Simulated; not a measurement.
# The crystal structure of ScBi

ScBi (space group Fm3̄m, No. 225); a = 5.941 Å. Cell and atoms were relaxed with PBEsol.

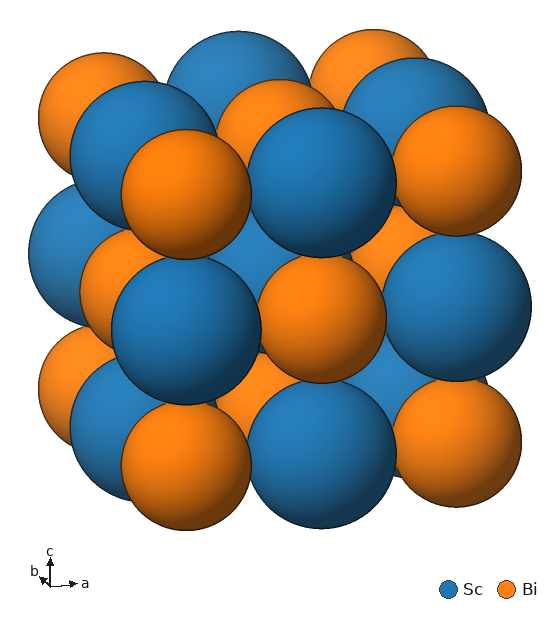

Balls are drawn so that nearest neighbours touch.

Around each Sc lie six Bi, at the corners of a regular octahedron, 2.97 Å away. Each Bi has six Sc neighbours, 2.97 Å away, at the corners of a regular octahedron.

The conventional cell holds 4 formula units in 209.7 Å³, which makes a density of 8.04 g/cm³. Whether ScBi takes this structure at room conditions isn't tested here.

Measured cost: 5.8 s on 4 threads of Arm Neoverse V1, shared host (cell relaxation, PBEsol, ScBi, 2 atoms, k-mesh 12×12×12, cutoff 420 eV).
